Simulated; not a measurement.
# Ti₂PTe₂: projected density of states

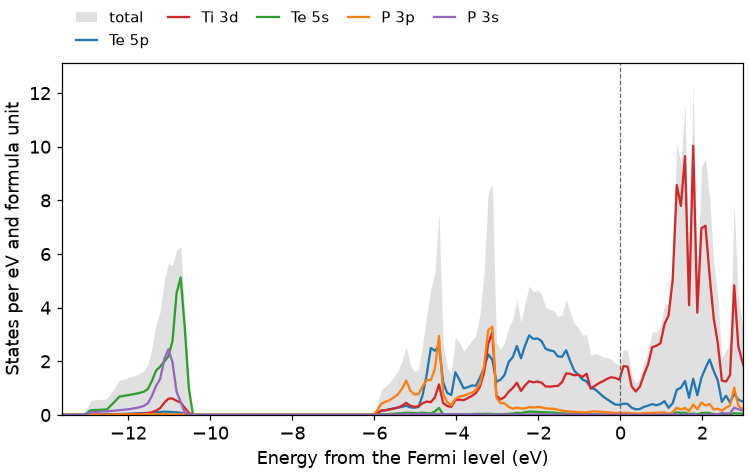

Ti₂PTe₂ in the trigonal space group R3̄m, a = 3.650 Å and c = 29.833 Å. Computed with r²SCAN (a plane-wave cutoff of 500 eV and 12 × 12 × 12 k-points); the density of states was taken on 18 × 18 × 18 k-points. Zero is the Fermi level.

At the Fermi level lie 2.0 states per eV and formula unit, mostly Ti 3d (72 %) with Te 5p (19 %). From the Fermi level filled states run without a break down to −5.9 eV; the lowest 1 eV of this range is a mix of P 3p (47 %), Ti 3d (17 %) and Te 5p (16 %).

Spin–orbit coupling is left out; with Te it would split and shift some states.

The run (SCF, fields at the nuclei and DOS, r2SCAN, Ti2Te2P, 5 atoms, k-mesh 12×12×12, cutoff 500 eV, dense mesh 18×18×18) took 79 s on 4 threads of Arm Neoverse V2, shared host.
